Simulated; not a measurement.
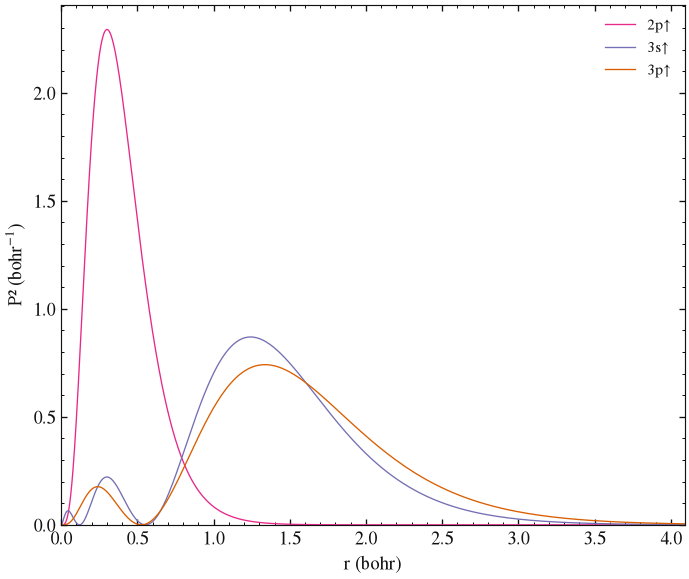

Figure 1. The radial probability densities P² of 2p up, 3p up and 3s up. 2p up: outer maximum at 0.301 bohr, ⟨r⟩ = 0.407 bohr, 0 nodes, eigenvalue −220.6 eV; 3s up: outer maximum at 1.24 bohr, ⟨r⟩ = 1.43 bohr, 2 nodes, eigenvalue −47.0 eV; 3p up: outer maximum at 1.34 bohr, ⟨r⟩ = 1.57 bohr, 1 node, eigenvalue −33.6 eV.

# Atomic calculation, with input and output: Cl²⁺

System: Cl²⁺ (Z = 17, 15 electrons) in the configuration [Ne] 3s1 3p4 (high spin).
Method: scalar-relativistic Kohn-Sham, PBEsol, spin-polarised, spherical densities, finite nucleus (the in-house radial solver).

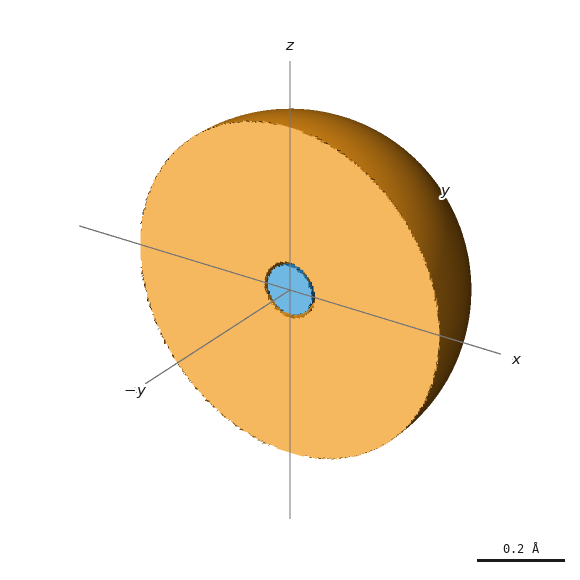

Figure 2. The 2s orbital of up spin. The radial function comes from the spherical calculation and is multiplied by a real spherical harmonic; the overall sign is chosen so that the largest lobe of P(r) is positive; at the scalar-relativistic level it is the large component. The surface of constant |ψ| that holds about 95 % of the electron is drawn, orange where ψ is positive and blue where it is negative, with the half in front of the xz plane cut away and the cut face painted. It has no angular node and 1 radial node, at r = 0.124 bohr. The outermost maximum of P² lies at 0.362 bohr, ⟨r⟩ = 0.445 bohr, 90 % of the charge lies within 0.695 bohr, and the eigenvalue is −281.3 eV, with 1 electron in the shell for this spin.

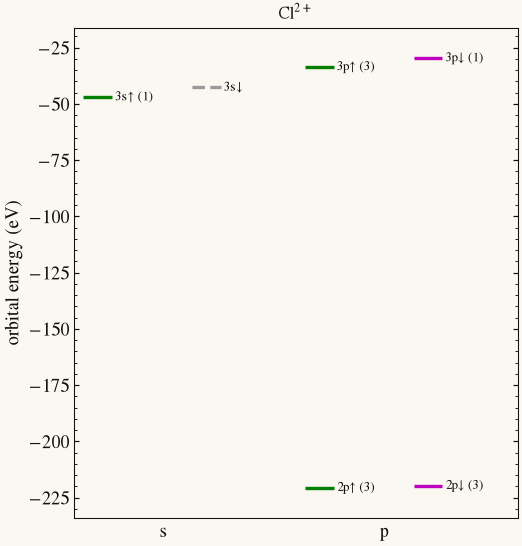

Figure 3. The outer levels are drawn by angular momentum (occupations in brackets, up spins at the left of each column and down spins at the right, empty levels dashed). The highest occupied level is 3p down at −29.7 eV. From the top down the occupied levels run 3p down (−29.7 eV), 3p up (−33.6 eV), 3s up (−47.0 eV), 2p down (−219.7 eV), 2p up (−220.6 eV). The lowest empty level drawn is 3s down at −42.7 eV, below the highest occupied one, so this filling isn't the aufbau one. The largest exchange splitting (down less up) among the shells drawn in both spins is that of 3s, 4.27 eV. The order isn't aufbau: the empty 3s down level lies under the highest occupied one.

These pictures come from the run below.

Input file:
```
Z 17
configuration [Ne] 3s1 3p4
relativity scalar-relativistic
functional pbe_sol,pbe_sol
spin polarised
nucleus finite rms 3.3654 fm
c 137.035999084
```

Energies in input and log are in hartree, lengths in bohr (the nuclear radius in fm).

The program's output:
```
1s      1   1.0000        -102.03750152
2s      1   1.0000         -10.33613799
2p      1   3.0000          -8.10783426
3s      1   1.0000          -1.72695795
3p      1   3.0000          -1.23562314
1s      2   1.0000        -102.01143773
2s      2   1.0000         -10.30915908
2p      2   3.0000          -8.07498337
3s      2   0.0000          -1.57009449
3p      2   1.0000          -1.09022102
Etot -458.92187257808826
Ekin 460.97896249617366
Encl -1080.556578081771
Eh 187.30425190007003
Exc -26.64850889256089
err 2.1429541064976653e-10
it 15
```

Orbitals:

```
orbital  occupation  energy (eV)  ⟨r⟩ (bohr)  outer maximum (bohr)
  1s up           1      −2776.6     0.09106                0.0595
1s down           1      −2775.9     0.09106                0.0595
  2s up           1     −281.261      0.4445                 0.362
2s down           1     −280.527      0.4440                 0.362
  2p up           3     −220.625      0.4068                 0.301
2p down           3     −219.731      0.4062                 0.302
  3s up           1      −46.993       1.429                  1.24
3s down           0      −42.724       1.451                  1.25
  3p up           3      −33.623       1.574                  1.34
3p down           1      −29.666       1.624                  1.35
```

Slater integrals of the outer shells (hartree):

```
 integral   value
F0(3p,3p)  0.5732
F2(3p,3p)  0.2918
F0(3p,3s)  0.5995
G1(3p,3s)  0.4006
F0(3p,2p)  0.7769
F2(3p,2p)  0.1398
G0(3p,2p)  0.0567
G2(3p,2p)  0.0570
F0(3p,2s)  0.7666
G1(3p,2s)  0.0435
F0(3s,3s)  0.6301
F0(3s,2p)  0.8352
G1(3s,2p)  0.0653
F0(3s,2s)  0.8268
G0(3s,2s)  0.0522
F0(2p,2p)  2.2550
F2(2p,2p)  1.0460
F0(2p,2s)  2.1247
G1(2p,2s)  1.2545
F0(2s,2s)  2.0388
```

Summary:

| quantity | value |
| --- | --- |
| outcome | converged |
| total energy | −458.921873 hartree |
| kinetic energy | 460.978962 hartree |
| electron–nucleus energy | −1080.5566 hartree |
| Hartree energy | 187.304252 hartree |
| exchange–correlation energy | −26.648509 hartree |
| radius at density 0.001 e/bohr³ | 3.32 bohr |
| SCF iterations | 15 |
| hardware | 1 CPU thread, shared host |

The run behind this needed 0.09 s of wall time on one thread (processor not recorded).
